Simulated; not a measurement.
# The crystal structure of LiF

LiF, tetragonal, space group P4/nmm (No. 129), a = 3.463 Å and c = 2.905 Å. The picture shows the structure after relaxing cell and atoms with LDA.

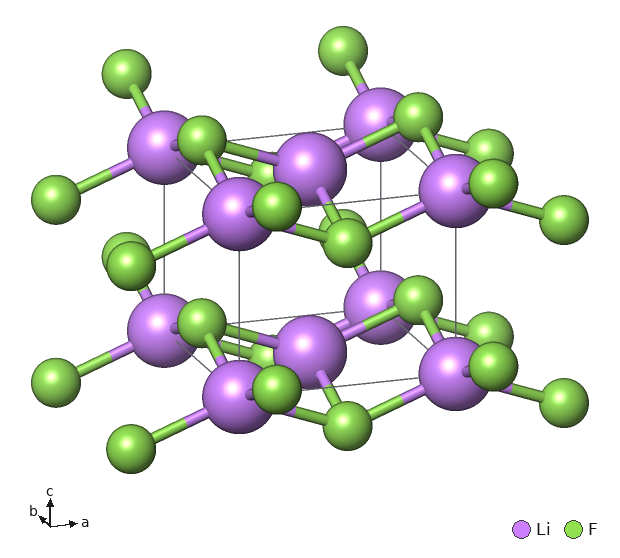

The frame is the conventional cell. Atoms beyond the cell are drawn where they complete the neighbours of those inside.

Around each Li lie four F, 1.85 Å away. Each F is bound to four Li. The bonds drawn link the atoms into layers; none run from one layer to the next.

With 2 formula units in a cell of 34.8 Å³ the density is 2.47 g/cm³. This is not the usual form of LiF, which has the space group Fm3̄m.

Measured cost: 2.5 s on 4 threads of Arm Neoverse N1, shared host (cell relaxation, LDA, LiF, 4 atoms, k-mesh 6×6×8, cutoff 420 eV).
